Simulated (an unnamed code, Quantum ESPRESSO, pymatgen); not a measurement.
## CaIrO3: relaxed cells against the measured structure

The experiment: a structure determination of CaIrO3 (doi:10.1107/S2056989015015649, 2015; from the Crystallography Open Database) gives coordinates of symmetry Cmcm and, in the standard setting, a = 3.1466 Å, b = 9.8690 Å, c = 7.3019 Å, at 298 K. Of 2 other database entries left by a screen for date, conditions and known doubts (one for each paper, copies merged, outliers from papers on other subjects dropped), 2 agree within 0.3 % on the edges; their volumes differ by less than 0.1 %. An edge of 3.1466 Å at 298 K is reported in pmc:4555384. The paper may order the axes otherwise. The database also has entries of this formula in Cmc2_1, which weren't examined. The calculations give a static lattice, without the thermal and zero-point expansion that the measured cell holds, so a cell somewhat smaller than measured can be the better one. How near does each level of theory come, and at what cost?

Program: the unnamed code. Level of theory: plane-wave DFT, scalar-relativistic, without spin-orbit coupling; levels PBEsol, LDA, r2SCAN, r2SCAN+rVV10 and PBEsol-D3(BJ), program as each step says. Results are calculated unless marked as measured.

### 1. The structure

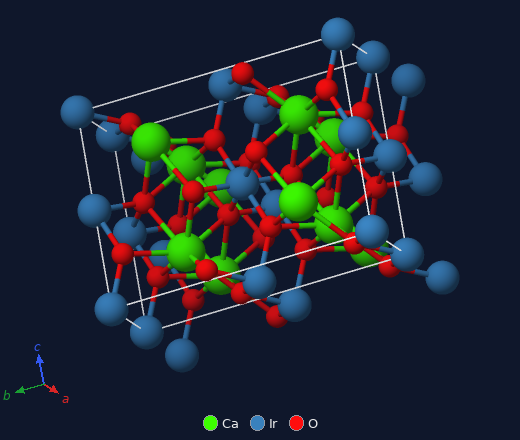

The cell as given, from a free direction (calcium green, iridium blue, oxygen red). 2×1×1 cells are drawn. This picture shows the conventional cell, with its axes. Some periodic images of atoms are drawn too.

### 2. PBEsol, the base run

The work starts with PBEsol at the base settings of this series. The cutoff is 420 eV.

Contents of input.yaml:

```yaml
crystal:
  lattice:
    - [1.5733, -4.9345, 0.0]
    - [1.5733, 4.9345, 0.0]
    - [0.0, 0.0, 7.3019]
  atoms:
    - { symbol: Ca, position: [0.2498, 0.7502, 0.25] }
    - { symbol: Ca, position: [0.7502, 0.2498, 0.75] }
    - { symbol: Ir, position: [0.0, 0.0, 0.0] }
    - { symbol: Ir, position: [0.0, 0.0, 0.5] }
    - { symbol: O, position: [0.9244, 0.0756, 0.25] }
    - { symbol: O, position: [0.0756, 0.9244, 0.75] }
    - { symbol: O, position: [0.6276, 0.3724, 0.4495] }
    - { symbol: O, position: [0.3724, 0.6276, 0.9495] }
    - { symbol: O, position: [0.3724, 0.6276, 0.5505] }
    - { symbol: O, position: [0.6276, 0.3724, 0.0505] }
kpoints:
  mp_grid: { grid: [9, 9, 4] }
scf:
  occupations: { method: fermi_dirac, width: 0.05 }
hamiltonian:
  xc: pbesol
  pseudopotentials: { kind: paw, paw: { folder: soft_1 }, xc_functional: pbe }
relax:
  f_tol: 0.01
  max_steps: 60
  cell: { stress_tol: 0.02 }
output:
  forces: true
  stress: true
  write_density: true
  write_potential: true
  elf: true
  volumetric_format: npy
```

Command:

```console
dft run input.yaml --threads 8 --pin off --max-ram 16384MiB --backend cpu --events-out ev --progress --plain --runs-dir out
```

Numbers of over 12 decimals in the logs are rounded to 6 here.

Output:

```text
Engine: dft, aarch64-unknown-linux-gnu
Pseudopotentials: kind: paw
Pseudopotential: Ca, paw, valence charge 10, recommended cutoff 420 eV (normal), soft_1/Ca.paw
Pseudopotential: Ir, paw, valence charge 17, recommended cutoff 420 eV (normal), soft_1/Ir.paw
Pseudopotential: O, paw, valence charge 6, recommended cutoff 420 eV (normal), soft_1/O.paw
Functional definition: PBEsol
  exchange = pbesol_x
  correlation = pbesol_c
Crystal: 10 atoms, lattice volume = 113.376 Å³
Basis set: ecut = 420 eV, 2201 PW (Γ), exchange–correlation on 72×72×100 points (8 copies of the dense FFT grid, shifted against one another)
Bands: 55, of which v1, the nominal top of the filled ones, is band 45 counted from 1 (44 counted from 0)
Symmetry: 8 space group operations
Space group: Cmcm (ITA 63), of the structure as read, at distance tolerance 4.8e-5 Å
k-points: 75 of 324
Non-local potential: Ca, projectors of the file, l = 0: 3, l = 1: 2, l = 2: 2
Non-local potential: Ir, projectors of the file, l = 0: 3, l = 1: 2, l = 2: 2, l = 3: 1
Non-local potential: O, projectors of the file, l = 0: 2, l = 1: 2, l = 2: 1
PAW form: soft (Blöchl's): semilocal exchange-correlation on the pseudo side does not see the compensation charge
PAW frozen core: Ca, regenerated for the run's functional, and the local potential with it (the file was generated under x = pbe(κ = 0.804, μ = 0.219515), c = pbe(β = 0.066725))
PAW frozen core: Ir, regenerated for the run's functional, and the local potential with it (the file was generated under x = pbe(κ = 0.804, μ = 0.219515), c = pbe(β = 0.066725))
PAW frozen core: O, regenerated for the run's functional, and the local potential with it (the file was generated under x = pbe(κ = 0.804, μ = 0.219515), c = pbe(β = 0.066725))
PAW one-centre angular grid: Ca, 110 points (default); XC on 64 Gauss nodes
PAW one-centre angular grid: Ir, 590 points (default); XC on 64 Gauss nodes
PAW one-centre angular grid: O, 110 points (default); XC on 64 Gauss nodes
Initial density: superposition of atomic densities (chi_scale 0.1, normalization cell, long waves kept (reshape's long-wave potential 0.04 eV rms))
Initial wavefunctions: pseudopotential atomic-orbital guess
Functional: x = pbesol(κ = 0.804, μ = 0.123457), c = pbesol(β = 0.046)
SCF iter   1: F=—  HF=-30560.999806 eV  |F-HF|=—  |Δ(HF+E_count)|=         —  Δρ=1.09e-1  dr2=2.09e1  ethr=3.10e-3  ⟨swp⟩=9.3  Hψ=19676  notcnv=0  defer=21
preconditioner: auto → Kerker (q_TF=auto, 2.625 Å⁻¹)  [metal: Δε(μ)=0.021 eV  Ē_g=12.485 eV  σ=0.050 eV  W_gap=0.10  n_scr=30 (ndim 8)  ℏωp=29.2 eV  f_vac=0.000  D(μ)=4.73/eV (n_scr^D=42)]
SCF iter   2: F=—  HF=-30557.425060 eV  |F-HF|=—  |Δ(HF+E_count)|=    3.57e0  Δρ=5.20e-2  dr2=5.82e0  ethr=3.10e-3  ⟨swp⟩=3.2  Hψ=8320  notcnv=0  defer=261
SCF iter   3: F=—  HF=-30556.128738 eV  |F-HF|=—  |Δ(HF+E_count)|=    1.30e0  Δρ=1.71e-2  dr2=1.12e0  ethr=3.10e-3  ⟨swp⟩=3.9  Hψ=8116  notcnv=0  defer=271
SCF iter   4: F=—  HF=-30555.804212 eV  |F-HF|=—  |Δ(HF+E_count)|=   3.25e-1  Δρ=6.94e-3  dr2=1.02e-1  ethr=1.25e-3  ⟨swp⟩=3.3  Hψ=7083  notcnv=0  defer=308
SCF iter   5: F=—  HF=-30555.781639 eV  |F-HF|=—  |Δ(HF+E_count)|=   2.26e-2  Δρ=2.44e-3  dr2=8.44e-3  ethr=1.14e-4  ⟨swp⟩=2.7  Hψ=6046  notcnv=0  defer=323
SCF iter   6: F=—  HF=-30555.781381 eV  |F-HF|=—  |Δ(HF+E_count)|=   2.58e-4  Δρ=8.05e-4  dr2=1.11e-3  ethr=9.38e-6  ⟨swp⟩=2.3  Hψ=5996  notcnv=0  defer=323
SCF iter   7: F=—  HF=-30555.781459 eV  |F-HF|=—  |Δ(HF+E_count)|=   7.85e-5  Δρ=3.37e-4  dr2=1.23e-4  ethr=1.24e-6  ⟨swp⟩=2.1  Hψ=5050  notcnv=0  defer=323
SCF iter   8: F=—  HF=-30555.781459 eV  |F-HF|=—  |Δ(HF+E_count)|=   6.45e-7  Δρ=1.12e-4  dr2=1.92e-5  ethr=1.37e-7  ⟨swp⟩=2.2  Hψ=5821  notcnv=0  defer=323
SCF iter   9: F=—  HF=-30555.781570 eV  |F-HF|=—  |Δ(HF+E_count)|=   1.11e-4  Δρ=3.06e-5  dr2=1.57e-6  ethr=2.13e-8  ⟨swp⟩=2.7  Hψ=6789  notcnv=0  defer=323
SCF iter  10: F=—  HF=-30555.781569 eV  |F-HF|=—  |Δ(HF+E_count)|=   3.11e-8  Δρ=9.34e-6  dr2=1.08e-7  ethr=1.75e-9  ⟨swp⟩=2.0  Hψ=6265  notcnv=0  defer=323
SCF iter  11: F=-30555.781569 eV  HF=-30555.781569 eV  |F-HF|=5.33e-9  |Δ(HF+E_count)|=   6.70e-9  Δρ=4.01e-6  dr2=1.92e-8  ethr=1.11e-10  ⟨swp⟩=7.4  Hψ=22987  notcnv=0
SCF 1 converged in 11 iterations: F = -30555.781569 eV  dr2 = 1.92e-8
  greatest PAW one-centre occupation: 1.000 electrons in one spin orbital (limit 2), on the Ir atom at site 3 (counted from 0), in its partial waves of l = 0
relax step   1: F+E_penalty+E_count = -30555.78156949 eV  Δ(F+E_penalty+E_count) = +0.000e0 eV  max|allowed force component| = 2.820e-1 eV/Å  Δτ_max = 0.0000 Å  P = -3.967 GPa  Ω = 113.376 Å³  (11 SCF iters, dr2 threshold 1.00e-7 eV, accepted)
[... from here on, the SCF cycles and remarks between the steps are left out ...]
relax step   2: F+E_penalty+E_count = -30555.83224484 eV  Δ(F+E_penalty+E_count) = -5.068e-2 eV  max|allowed force component| = 1.551e-1 eV/Å  Δτ_max = 0.0407 Å  P = -0.058 GPa  Ω = 110.802 Å³  energy of the carried Pulay correction = +6.815e-3 eV  (7 SCF iters, dr2 threshold 1.00e-6 eV, accepted)
relax step   3: F+E_penalty+E_count = -30555.84734234 eV  Δ(F+E_penalty+E_count) = -1.510e-2 eV  max|allowed force component| = 2.158e-2 eV/Å  Δτ_max = 0.0191 Å  P = +0.105 GPa  Ω = 111.198 Å³  energy of the carried Pulay correction = +5.757e-3 eV  (6 SCF iters, dr2 threshold 1.00e-6 eV, accepted)
relax step   4: F+E_penalty+E_count = -30555.84749724 eV  Δ(F+E_penalty+E_count) = -1.549e-4 eV  max|allowed force component| = 1.958e-2 eV/Å  Δτ_max = 0.0007 Å  P = +0.011 GPa  Ω = 111.235 Å³  energy of the carried Pulay correction = +5.659e-3 eV  (6 SCF iters, dr2 threshold 2.72e-7 eV, accepted)
relax step   5: F+E_penalty+E_count = -30555.84760480 eV  Δ(F+E_penalty+E_count) = -1.076e-4 eV  max|allowed force component| = 1.128e-2 eV/Å  Δτ_max = 0.0041 Å  P = +0.070 GPa  Ω = 111.224 Å³  energy of the carried Pulay correction = +5.688e-3 eV  (6 SCF iters, dr2 threshold 2.40e-8 eV, accepted)
relax step   6: F+E_penalty+E_count = -30555.84752794 eV  Δ(F+E_penalty+E_count) = +7.686e-5 eV  max|allowed force component| = 1.159e-3 eV/Å  Δτ_max = 0.0012 Å  P = +0.000 GPa  Ω = 111.265 Å³  energy of the carried Pulay correction = +5.577e-3 eV  (6 SCF iters, dr2 threshold 1.71e-8 eV, accepted)
relax step   7: F+E_penalty+E_count = -30555.84299036 eV  Δ(F+E_penalty+E_count) = +4.538e-3 eV  max|allowed force component| = 1.111e-3 eV/Å  Δτ_max = 0.0000 Å  P = -0.078 GPa  Ω = 111.265 Å³  stress off target by 1.40e-1 GPa  SCF on the basis re-selected at this cell (its energy is not comparable with the rows above)  (7 SCF iters)
relax step   8: F+E_penalty+E_count = -30555.84317227 eV  Δ(F+E_penalty+E_count) = -1.819e-4 eV  max|allowed force component| = 2.268e-4 eV/Å  Δτ_max = 0.0004 Å  P = -0.003 GPa  Ω = 111.210 Å³  energy of the carried Pulay correction = +1.501e-4 eV  (6 SCF iters, dr2 threshold 4.91e-8 eV, accepted)
relax step   9: F+E_penalty+E_count = -30555.84304075 eV  Δ(F+E_penalty+E_count) = +1.315e-4 eV  max|allowed force component| = 2.388e-4 eV/Å  Δτ_max = 0.0000 Å  P = -0.005 GPa  Ω = 111.210 Å³  stress off target by 1.04e-2 GPa  SCF on the basis re-selected at this cell (its energy is not comparable with the rows above)  (9 SCF iters)
basis re-selected at this cell: Δ(F+E_penalty+E_count) = +1.315e-4 eV, ΔP = -0.001 GPa vs the last step (what re-selecting the basis moved, of the pressure what is left beyond the Pulay correction that the steps carried, after the strain that the cell walked since its last selection, with what the two solves' SCF thresholds leave and, on support functions, any second-order correction that the steps lacked; it is no m [...]
SCF converged after 9 iterations
Free energy (F): -30555.843041 eV
Harris-Foulkes:  -30555.843041 eV  (|F-HF|=0.00e0)
Internal energy: -30555.779172 eV  (E = F + TS)
E sigma→0 (E₀):  -30555.811107 eV
Entropy (-TS):   -0.063868 eV (-6.387 meV/atom)
Fermi energy:    13.056281 eV
--- Per-component energies (eV) ---
  E_band       = -612.176739
  E_kinetic    = 2597.826380
  E_local      = -6359.035063  (includes V_loc(G=0)·N_el)
  E_nonlocal   = 886.253045
  E_hartree    = 2301.146013
  E_xc         = -1135.173791
  E_vxc        = -1372.953663  (∫ρ·V_xc dr)
  E_paw        = -20886.726328  (= ΣΔE_a)
  E_vpaw       = -966.565015  (= ΣTr[D̂ρ^β])
  E_aug_tail   = 0.005550  (compensation charges beyond the density's cutoff)
  E_ewald      = -7961.054992
  E_core_change = 0.980013  (= ΣΔE_core)
  E_smearing   = -0.063868  (= −TS)
  E_closure    = 0.000000  (closes the sum)
  Σ components = -30555.843041   (vs F -30555.843041, Δ=0.00e0)
--- Forces (eV/Å), atoms counted from 1 ---
  atom   1  Ca     0.00000000     0.00005451     0.00000000
  atom   2  Ca    -0.00000000    -0.00005451     0.00000000
  atom   3  Ir    -0.00000000     0.00000000     0.00000000
  atom   4  Ir    -0.00000000    -0.00000000    -0.00000000
  atom   5  O      0.00000000    -0.00000576     0.00000000
  atom   6  O     -0.00000000     0.00000576     0.00000000
  atom   7  O      0.00000000     0.00023876    -0.00012165
  atom   8  O     -0.00000000    -0.00023876    -0.00012165
  atom   9  O     -0.00000000    -0.00023876     0.00012165
  atom  10  O      0.00000000     0.00023876     0.00012165
  max |Σ_I F_I| component: 5.42e-20 eV/Å
--- Stress (GPa, compression-positive) ---
       -0.007321       0.000000      -0.000000
        0.000000      -0.010368       0.000000
       -0.000000       0.000000       0.002873
  P = ⅓ Tr σ = -0.0049 GPa (-0.049 kbar)
--- Band table (eV; the first three rows and the last of 75) ---
  k-point 0: bands = [... 41 lower, 11.3034, 11.6477, 12.9193, 12.9911, 13.3196, 15.8018, 16.1188, 16.4896, ... 6 higher]
  k-point 1: bands = [... 41 lower, 11.5208, 11.6472, 12.9799, 13.0669, 13.1711, 15.8377, 16.1693, 16.4313, ... 6 higher]
  k-point 2: bands = [... 41 lower, 11.5753, 12.3986, 12.3986, 13.1713, 13.1713, 16.1567, 16.1567, 16.2965, ... 6 higher]
  k-point 74: bands = [... 41 lower, 11.2904, 12.3296, 12.3296, 13.1267, 13.1267, 16.3767, 16.3767, 16.6612, ... 6 higher]
--- Relaxed structure (7 steps of the walk, 7 accepted, 2 SCFs on fresh bases) ---
  F+E_penalty+E_count = -30555.84304075 eV   max|allowed force component| = 2.388e-4 eV/Å   (the final SCF, on the basis selected at the relaxed cell)
  cell:  # Å, volume = 111.2098 Å³
    - [1.586445, -4.837677, 0.0]
    - [1.586445, 4.837677, 0.0]
    - [0.0, 0.0, 7.245212]
  atoms:
    - { symbol: Ca, position: [0.247968, 0.752032, 0.25] }
    - { symbol: Ca, position: [0.752032, 0.247968, 0.75] }
    - { symbol: Ir, position: [0, 0, 0] }
    - { symbol: Ir, position: [0, 0, 0.5] }
    - { symbol: O, position: [0.923448, 0.076552, 0.25] }
    - { symbol: O, position: [0.076552, 0.923448, 0.75] }
    - { symbol: O, position: [0.626366, 0.373634, 0.450964] }
    - { symbol: O, position: [0.373634, 0.626366, 0.950964] }
    - { symbol: O, position: [0.373634, 0.626366, 0.549036] }
    - { symbol: O, position: [0.626366, 0.373634, 0.049036] }
```

The job ended after 33 s (8 threads of Arm Neoverse V1, shared host; peak memory 0.83 GiB).

The PAW files were generated with PBE; the program regenerates their frozen core and local potential for this functional.

Step by step:

```csv
step,energy less that of the first step (eV),largest force component (eV/Å),pressure (GPa),volume (Å³)
1,0.0000,0.2820,-3.97,113.38
2,-0.0507,0.1551,-0.06,110.80
3,-0.0658,0.0216,0.11,111.20
4,-0.0659,0.0196,0.01,111.23
5,-0.0660,0.0113,0.07,111.22
6,-0.0660,0.0012,0.00,111.27
7*,-0.0614,0.0011,-0.08,111.27
8,-0.0616,0.0002,0.00,111.21
9*,-0.0615,0.0002,0.00,111.21
```

Relaxation steps marked * repeat the geometry before them on a plane-wave basis chosen anew for their cell, so energy and pressure can jump there.

Forces are held to the 8 operations that the run works with; a distortion that breaks them can't arise in this run.

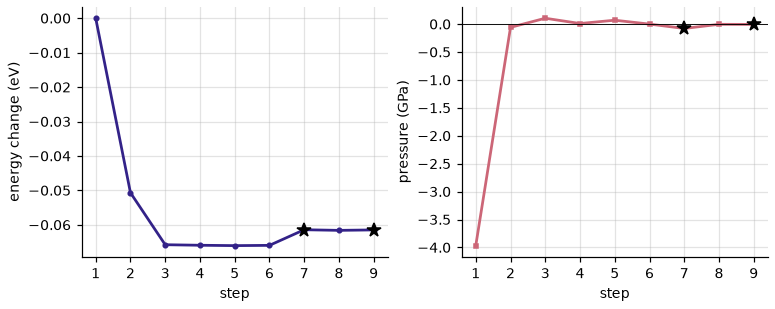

Energy and pressure along the relaxation. Stars mark steps on a basis chosen anew.

```csv
"conventional cell, symmetrised",before,after,change
a (Å),3.147,3.173,+0.8 %
b (Å),9.869,9.675,-2.0 %
c (Å),7.302,7.245,-0.8 %
volume (Å³/atom),11.34,11.12,-1.9 %
```

The atoms that moved most (Å, as changes of fractional coordinates times the final cell):

```csv
atom,dx,dy,dz,length
Ca2,0.000,-0.018,0.000,0.018
Ca1,0.000,0.018,0.000,0.018
O8,0.000,-0.012,0.011,0.016
O9,0.000,-0.012,-0.011,0.016
O10,0.000,0.012,-0.011,0.016
O7,0.000,0.012,0.011,0.016
O6,0.000,-0.009,0.000,0.009
O5,0.000,0.009,0.000,0.009
```

Final coordinates:

```cif
data_structure
_symmetry_space_group_name_H-M 'P 1'
_symmetry_Int_Tables_number 1
_cell_length_a 5.0912
_cell_length_b 5.0912
_cell_length_c 7.2452
_cell_angle_alpha 90.000
_cell_angle_beta 90.000
_cell_angle_gamma 143.688
_cell_volume 111.21
loop_
_atom_site_label
_atom_site_type_symbol
_atom_site_fract_x
_atom_site_fract_y
_atom_site_fract_z
_atom_site_occupancy
Ca1 Ca 0.24797 0.75203 0.25000 1
Ca2 Ca 0.75203 0.24797 0.75000 1
Ir3 Ir 0.00000 0.00000 0.00000 1
Ir4 Ir 0.00000 0.00000 0.50000 1
O5 O 0.92345 0.07655 0.25000 1
O6 O 0.07655 0.92345 0.75000 1
O7 O 0.62637 0.37363 0.45096 1
O8 O 0.37363 0.62637 0.95096 1
O9 O 0.37363 0.62637 0.54904 1
O10 O 0.62637 0.37363 0.04904 1
```

Conventional cell: a = 3.1729 Å (+0.84 %), b = 9.6753 Å (-1.96 %), c = 7.2452 Å (-0.78 %); volume 11.121 Å³ an atom.

PBEsol: volume error -1.9 %.

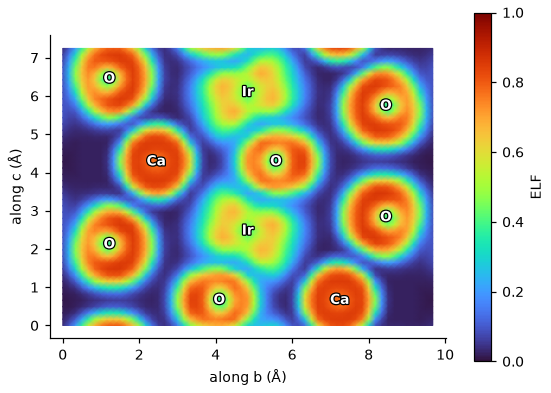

ELF in the bc plane of the conventional cell at fractional x = 0.000, with atoms of Ca and Ir and O within 0.2 Å of it. It is the smooth field of the valence electrons, not physical close to the nuclei. The map starts off the cell's origin, so that atoms lie inside it.

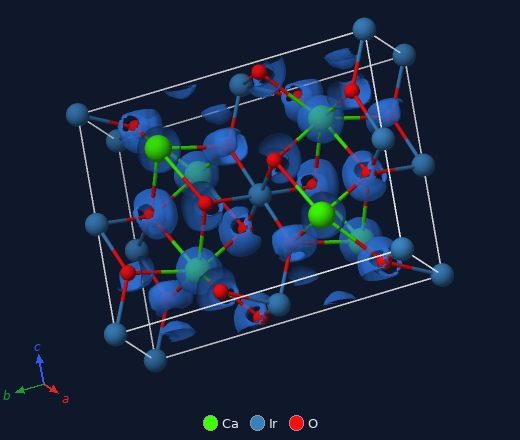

Surface of ELF = 0.78.

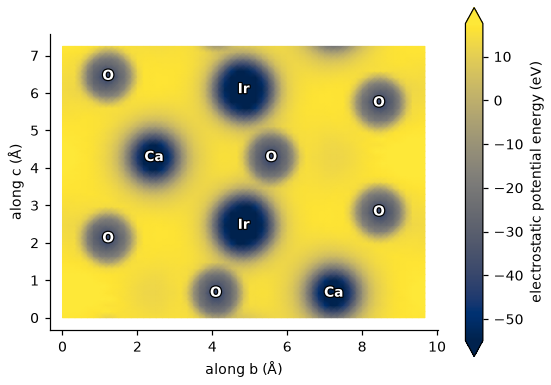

Electrostatic potential energy in the bc plane of the conventional cell at fractional x = 0.000, with atoms of Ca and Ir and O within 0.2 Å of it. With pseudopotentials it is smooth inside the atoms' cores, unlike the true potential. The map starts off the cell's origin, so that atoms lie inside it.

### 3. LDA

LDA binds too strongly as a rule, so it should give a small cell.

input.yaml, as its differences from that of step 2:

```diff
@@ -21,3 +21,3 @@
 hamiltonian:
-  xc: pbesol
+  xc: lda
   pseudopotentials: { kind: paw, paw: { folder: soft_1 }, xc_functional: pbe }
@@ -30,5 +30 @@
   stress: true
-  write_density: true
-  write_potential: true
-  elf: true
-  volumetric_format: npy
```

Output:

```text
[...]
Crystal: 10 atoms, lattice volume = 113.376 Å³
Basis set: ecut = 420 eV, 2201 PW (Γ)
Bands: 55, of which v1, the nominal top of the filled ones, is band 45 counted from 1 (44 counted from 0)
Symmetry: 8 space group operations
[...]
k-points: 75 of 324
[...]
- { symbol: Ca, position: [0.752668, 0.247332, 0.75] }
    - { symbol: Ir, position: [0, 0, 0.0] }
    - { symbol: Ir, position: [0, 0, 0.5] }
    - { symbol: O, position: [0.922827, 0.077173, 0.25] }
    - { symbol: O, position: [0.077173, 0.922827, 0.75] }
    - { symbol: O, position: [0.627073, 0.372927, 0.450616] }
    - { symbol: O, position: [0.372927, 0.627073, 0.950616] }
    - { symbol: O, position: [0.372927, 0.627073, 0.549384] }
    - { symbol: O, position: [0.627073, 0.372927, 0.049384] }
[key lines of the parts left out:]
SCF converged after 9 iterations
Free energy (F): -30209.098783 eV
Fermi energy:    13.404851 eV
P = ⅓ Tr σ = -0.0034 GPa (-0.034 kbar)
```

It took 28 s on 8 threads; peak memory 0.8 GiB.

Conventional cell: a = 3.1452 Å (-0.05 %), b = 9.5482 Å (-3.25 %), c = 7.1782 Å (-1.69 %); volume 10.778 Å³ an atom.

LDA: volume error -4.9 %, against -1.9 % for PBEsol; the edges move by 1.31 % at most.

### 4. r2SCAN

The meta-GGA r2SCAN adds the kinetic-energy density and is more flexible than a GGA; it wants a higher cutoff. The cutoff is 500 eV.

input.yaml, as its differences from that of step 3:

```diff
@@ -21,4 +21,4 @@
 hamiltonian:
-  xc: lda
-  pseudopotentials: { kind: paw, paw: { folder: soft_1 }, xc_functional: pbe }
+  xc: r2scan
+  pseudopotentials: { kind: paw, paw: { folder: soft_1 } }
 relax:
```

Output:

```text
[...]
Crystal: 10 atoms, lattice volume = 113.376 Å³
Basis set: ecut = 500 eV, 2895 PW (Γ), exchange–correlation on 160×160×216 points (64 copies of the dense FFT grid, shifted against one another)
Bands: 55, of which v1, the nominal top of the filled ones, is band 45 counted from 1 (44 counted from 0)
Symmetry: 8 space group operations
[...]
k-points: 75 of 324
[...]
- { symbol: Ir, position: [-1.230425000692841e-19, 1.230425000692841e-19, 0.5] }
    - { symbol: O, position: [0.924990, 0.075010, 0.25] }
    - { symbol: O, position: [0.075010, 0.924990, 0.75] }
    - { symbol: O, position: [0.626816, 0.373184, 0.451066] }
    - { symbol: O, position: [0.373184, 0.626816, 0.951066] }
    - { symbol: O, position: [0.373184, 0.626816, 0.548934] }
    - { symbol: O, position: [0.626816, 0.373184, 0.048934] }
[key lines of the parts left out:]
SCF converged after 7 iterations
Free energy (F): -30958.237994 eV
Fermi energy:    12.638927 eV
P = ⅓ Tr σ = -0.0042 GPa (-0.042 kbar)
```

Elapsed: 44 s, on 8 threads; peak memory 1.2 GiB; 5.6 min of CPU time.

The PAW files were generated with PBE; the program regenerates their frozen core for this functional.

Conventional cell: a = 3.1745 Å (+0.89 %), b = 9.7659 Å (-1.05 %), c = 7.2662 Å (-0.49 %); volume 11.263 Å³ an atom.

r2SCAN: volume error -0.7 %, against -1.9 % for PBEsol; the edges move by 0.94 % at most.

(Continued in part 2 of 2.)

[Logs are printed without paths, hosts, clocks, repeated set-up lines and the standing remarks that a program may print on its own settings, such as how far it seeks lower states.]

[Hosts, paths, dates, database ids (printed as entryN), source tags and the programs' standing remarks are cut or masked in the printed files.]

[Quantum ESPRESSO's closing line is left out.]

[This study's Quantum ESPRESSO runs used version 7.5.]
